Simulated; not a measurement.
# H2 (hydrogen): a first try and a second

Wanted: energy and forces of H2 (hydrogen), SC-NEVPT2(2,2)/Sapporo-DZP (sfX2C, density fitting with def2-universal-jkfit, accuracy low).

Program for the calculation: unnamed code.

9 further runs of the same task are left out: 1 that didn't finish, 8 set aside as unsound or not needed.

**Experimental background.**

H₂ is two protons held by a single σ bond made of one electron pair, and its light nuclei make zero-point motion and isotopic mass matter in almost every measured energy. Coulomb explosion imaging of a supersonic jet gives an equilibrium distance of 1.34 a.u., from a Morse fit to the measured potential [9]. This is unusually short against the accepted value of about 1.4 a.u. and is a poor test of a calculated bond length.

The strength of the bond has been measured very precisely in D₂. Laser spectroscopy of a supersonic beam gives an adiabatic ionization energy of 124745.39374 ± 0.00003 cm⁻¹ between rovibrational ground levels, and a thermochemical cycle then gives D₀ = 36748.36228 ± 0.00003 cm⁻¹ for the centroid of the N = 0 level [5]. The static well depth of D₂ is greater than D₀ by the zero-point energy, roughly 0.19 eV. The static adiabatic ionization energy lies above the measured one by roughly 0.09 eV, because the ion is more weakly bound and has less zero-point energy.

Rotation of H₂ appears in the Raman spectrum of para-enriched gas at about 3 bar and room temperature, with lines at 355 (J = 0→2), 586 (1→3), 812 (2→4) and 1032 cm⁻¹ (3→5) [6]. High in the ground-state well, the v = 11 levels of H₂ with J = 1, 3, 4 and 5 lie at 32937.7554 ± 0.0016, 33186.4791 ± 0.0016, 33380.1025 ± 0.0033 and 33615.5371 ± 0.0018 cm⁻¹ above v = 0, J = 0; they were extracted from two-photon EF–X transitions using known EF level energies [7]. They test the anharmonic part of the potential, not a harmonic frequency.

Electronic excitation weakens the bond. In VUV absorption of D₂, the B state has its v = 0 and v = 1 levels (J = 0) at 90633.47 and 91575.79 cm⁻¹ above the ground level, each ± 0.03 cm⁻¹ [4], a much smaller vibrational spacing than in the ground state. The C ¹Πᵤ⁻ level with v = 0, J = 1 lies at 99424.672 ± 0.006 cm⁻¹, an earlier laser value quoted in [4]. The Q(1) line of the D–X (0,0) band of D₂ is at 113162.66 ± 0.06 cm⁻¹ [8].

Electron energy loss shows broader envelopes. Fits averaged over beam energies of 14–25 keV put the main excitation peak at 12.67 ± 0.02 eV in H₂ and 12.80 ± 0.04 eV in D₂, for gas at about 30 K [2]. A fit with three excitation peaks at 18.6 keV, on gas with 96 % D₂, gives 11.793 ± 0.020, 12.730 ± 0.005 and 14.875 ± 0.011 eV [3]. The two D₂ values near 12.8 eV are not the same quantity: the first is the only excitation peak in its fit, the second is one of three.

The closed shell interacts only weakly with rare gases. At room temperature, the second virial coefficient of the deuteron shielding of dilute D₂, after subtraction of an estimated bulk susceptibility term, is −0.55 ± 0.20 in He, 0.27 ± 0.09 in Ne and −3.78 ± 0.62 ppm mL/mol in Ar [1]. The Ne value is a small difference of two large terms and is opposite in sign to the calculated −0.38 ppm mL/mol, so its sign is not secure.

Sources

[1] "Weak intermolecular interactions in gas-phase NMR" (2011, arXiv:1107.5261)
[2] "Electron scattering on hydrogen and deuterium molecules at 14-25 keV by the "Troitsk nu-mass" experiment" (2016, arXiv:1603.04243)
[3] "Precision measurement of the electron energy-loss function in tritium and deuterium gas for the KATRIN experiment" (2021, arXiv:2105.06930)
[4] "VUV Fourier-transform absorption study of the Lyman and Werner bands in D2" (2012, arXiv:1204.3024)
[5] "Improved Ionization and Dissociation Energies of the Deuterium Molecule" (2022, arXiv:2202.00532)
[6] "Reconversion of Parahydrogen Gas in Surfactant-Coated Glass NMR Tubes" (2023, doi:10.3390/molecules28052329)
[7] "Precision measurements and test of molecular theory in highly excited vibrational states of H2 (v = 11)" (2016, doi:10.1007/s00340-016-6570-1)
[8] "VUV Spectroscopic Study of the D^1\Pi State of Molecular Deuterium" (2013, arXiv:1301.0415)
[9] "Determination of the He-He, Ne-Ne, Ar-Ar, and H$_{2}$ interaction potential by wave function imaging" (2018, arXiv:1802.02787)

This is context; the session makes no direct comparison.

### Step 1. The molecule

The species is H2 (2 atoms), meant as a singlet with charge 0. As SMILES, `[H][H]`. The shape is that of a PBE0-D4/def2-TZVP optimisation.

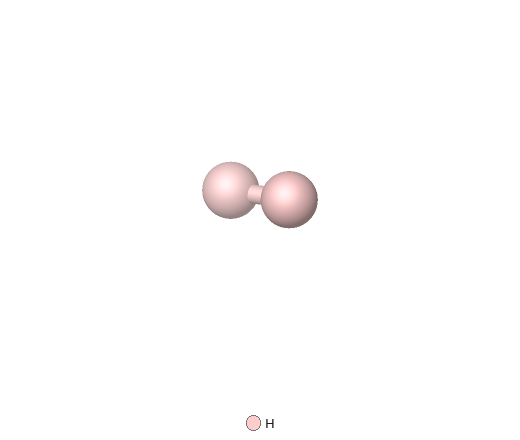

The structure, seen from a chosen angle (hydrogen pink).

### Step 2. Try one

run.yaml reads:

```yaml
crystal:
  periodic: [false, false, false]
  atoms:
    - symbol: H
      position_ang: [-0.269300, 0.149200, -0.115500]
    - symbol: H
      position_ang: [-0.319300, 0.099200, -0.165500]
basis:
  gaussian:
    orbitals: Sapporo-DZP.json
    fitting:
      mean_field: def2-universal-jkfit
hamiltonian:
  pseudopotentials:
    relativity: scalar
correlation:
  method: sc_nevpt2
  active_space:
    window: {electrons: 2, orbitals: 2}
  electrons: outside_noble_gas
accuracy: low
output:
  forces: true
```

The basis set Sapporo-DZP is read from a file made from the Basis Set Exchange's data (not shown).

Run with:

```console
dft run run.yaml --threads 1 --pin off --max-ram 2610MiB --events-out events.jsonl --progress --plain --runs-dir runs
```

Log:

```text
Warning: RAYON_NUM_THREADS=1 ignored (pool sized by the plan → 1); use --threads N
Functional definition: HF
  name "HF"
  exchange = exact_x
  correlation = 0
36 factors; integrals over basis functions are off by at most 1.1e-1 eV
mean field evaluation 1: about 94.0534 eV, gradient 7.3e0 eV
mean field evaluation 2: about 93.8159 eV, gradient 1.5e0 eV
mean field evaluation 4: about 93.8045 eV, gradient 4.8e-2 eV
mean field 93.80451695 eV, 3.4472524151 hartree, gradient 7.6e-6 eV, S^2 0.000000; 0 other end points of the search recorded, 0 dependent functions left out
reference 93.80451695 eV, 3.4472524151 hartree; 1, 1 occupied and 9, 9 virtual orbitals, 36 factors
state 93.58714162 eV, 3.4392640188 hartree
state 93.58714162 eV, 3.4392640188 hartree; corrected 93.26498573 eV, 3.4274250082 hartree
the calculation of the forces begins
Total energy: 93.26498573 eV, 3.4274250082 hartree
Relativity: scalar
Atom 0 at    -0.269300     0.149200    -0.115500 Å, force  1094.411293  1094.411293  1094.411293 eV/Å
Atom 1 at    -0.319300     0.099200    -0.165500 Å, force -1094.411293 -1094.411293 -1094.411293 eV/Å
Dipole moment:     0.000000     0.000000     0.000000 e Å
```

It took 0.08 s on 1 thread of Arm Neoverse V2, shared host.

### Step 3. What went wrong

It ran to the end. The result can't be trusted all the same.

What is wrong: two atoms lie on top of or far too near each other. In place of `position_ang: [-0.269300, 0.149200, -0.115500]` the sound input has `position_ang: [0.319300, -0.099200, 0.165500]`. As the program read them, the closest atoms are 0.09 Å apart, against 0.75 Å in the sound input.

### Step 4. Second attempt

run.yaml, as its differences from that of step 2:

```diff
@@ -4,3 +4,3 @@
     - symbol: H
-      position_ang: [-0.269300, 0.149200, -0.115500]
+      position_ang: [0.319300, -0.099200, 0.165500]
     - symbol: H
```

The basis set Sapporo-DZP is read from a file made from the Basis Set Exchange's data (not shown).

Run with:

```console
dft run run.yaml --threads 1 --pin off --max-ram 2610MiB --events-out events.jsonl --progress --plain --runs-dir runs
```

Log:

```text
Warning: RAYON_NUM_THREADS=1 ignored (pool sized by the plan → 1); use --threads N
[... 4 set-up lines as earlier in the session ...]
36 factors; integrals over basis functions are off by at most 1.6e-1 eV
mean field evaluation 1: about -30.6538 eV, gradient 3.7e0 eV
mean field evaluation 2: about -30.7236 eV, gradient 6.8e-1 eV
mean field evaluation 4: about -30.7260 eV, gradient 1.1e-6 eV
mean field -30.72602159 eV, -1.1291604665 hartree, gradient 1.1e-6 eV, S^2 0.000000; 0 other end points of the search recorded, 0 dependent functions left out
reference -30.72602159 eV, -1.1291604665 hartree; 1, 1 occupied and 9, 9 virtual orbitals, 36 factors
state -31.22337720 eV, -1.1474379481 hartree
state -31.22337720 eV, -1.1474379481 hartree; corrected -31.52397768 eV, -1.1584848122 hartree
the calculation of the forces begins
Total energy: -31.52397768 eV, -1.1584848122 hartree
Relativity: scalar
Atom 0 at     0.319300    -0.099200     0.165500 Å, force     0.522286    -0.162264     0.270712 eV/Å
Atom 1 at    -0.319300     0.099200    -0.165500 Å, force    -0.522286     0.162264    -0.270712 eV/Å
Dipole moment:    -0.000000     0.000000    -0.000000 e Å
```

It took 0.06 s on 1 thread of Arm Neoverse V2, shared host.

### Step 5. What came out

At SC-NEVPT2(2,2)/Sapporo-DZP (sfX2C, density fitting with def2-universal-jkfit, accuracy low):

| quantity | value |
| --- | --- |
| total energy | -1.15848 Eh |
| dipole moment (correlated density) | 0.00 D |
| largest force on an atom | 0.610 eV/Å |

**Reading.** The first attempt's energy was +124.789 eV off this one. The largest force is 0.61 eV/Å: the shape isn't a stationary point for this species at this level. The accuracy setting is loose, so the last digits carry no meaning.
